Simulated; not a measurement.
# O vacancy in Ga₂O₃: how the atoms around it move

An O vacancy in Ga₂O₃, a crystal with space group C2/m: charge state +2, in a supercell of 119 atoms. The atoms were relaxed with r²SCAN.

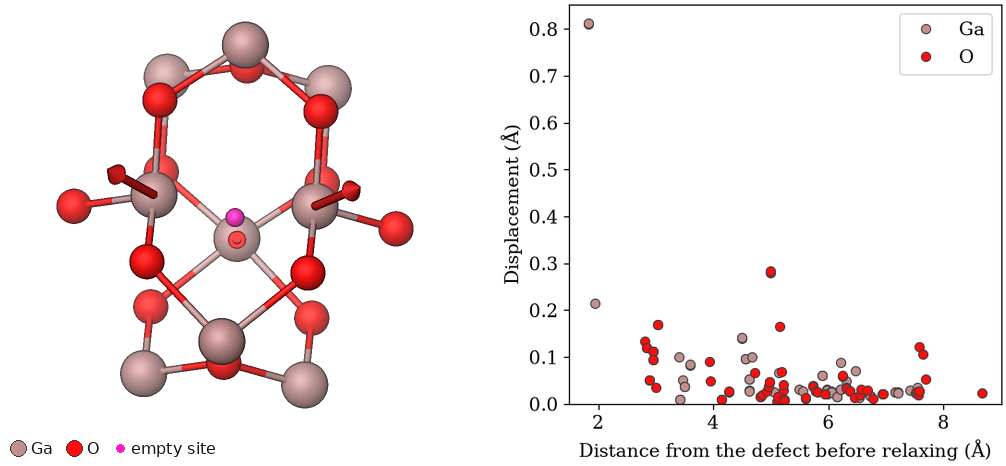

Left: the surroundings of the defect before relaxing, with arrows 2 times as long as the displacements. Right: how far each atom moves.

The nearest neighbours of the empty site are three Ga. Their distance from it grows from 1.87 to 2.45 Å on average. One O from farther out comes as near as that, 2.68 Å away. The largest displacement is 0.81 Å; beyond 4.6 Å, half the shortest distance between a defect and its periodic image, no atom moves by more than 0.29 Å.

Cost of the run (relaxation of atoms, r2SCAN, Ga48O71, 119 atoms, charge +2, k-mesh 1×1×1, cutoff 500 eV): 12 s of wall time on 1 × NVIDIA GB200 (shared by up to 2 runs) with 32 threads of Arm Neoverse V2, shared host.
